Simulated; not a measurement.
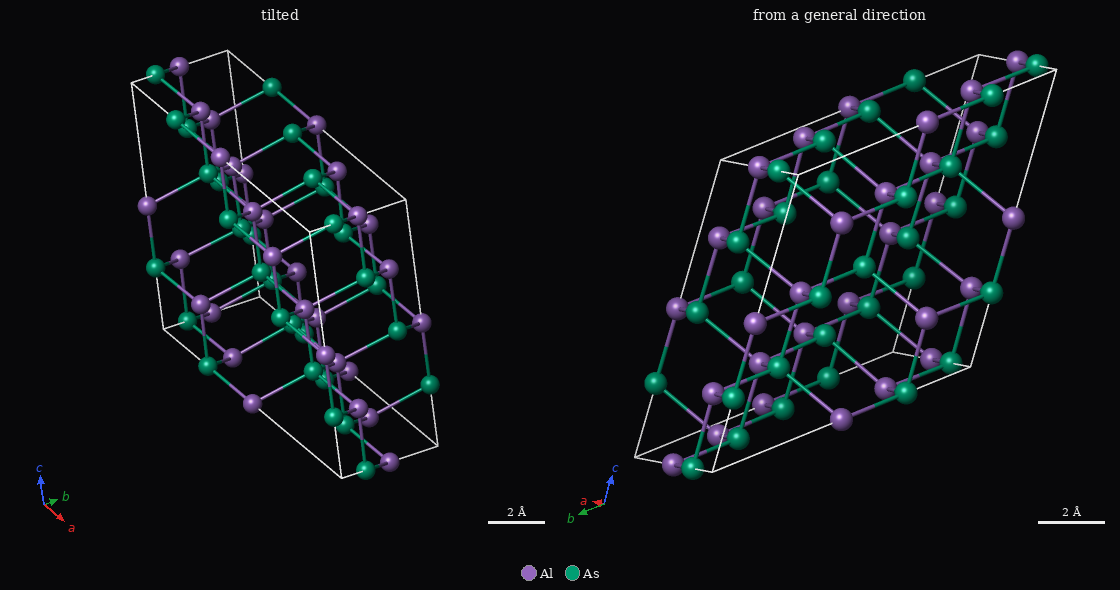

An orthographic ball-and-stick view of the structure, slightly off an axis and from a general direction. One supercell is framed, with atoms on its boundary repeated. The host is AlAs, in a cell of 32 sites, and the cell is neutral.

### Identify the point defect.

An aluminium vacancy. Around the empty site lie four As at about 2.4 Å.

Computational set-up: DFT PBE, scalar-relativistic, plane waves, PAW, 420 eV cutoff, a 1×1×1 sampling of the Brillouin zone, Gaussian smearing of 0.01 eV, collinear spins.

### Is the defect spin-polarised?

Yes, 3.0 μB in the cell.

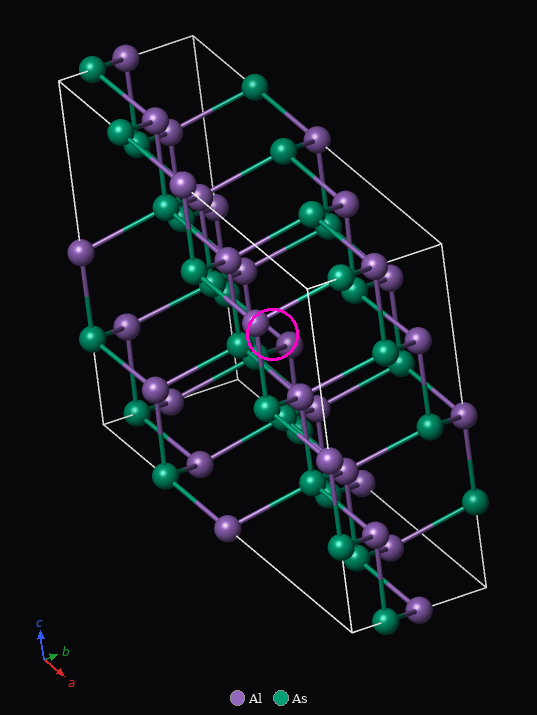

The same cell with a ring at the defect's site.

The atoms were relaxed in the host's cell with the program, DFT PBE, scalar-relativistic, plane waves, PAW.

Run time: the PBE relaxation behind this (31 atoms in its input) needed 18 s (wall time) on 4 threads of Intel Xeon Platinum 8375C (Ice Lake), with a peak memory of 1.2 GiB. The machine was shared with other jobs. The program was a development build.
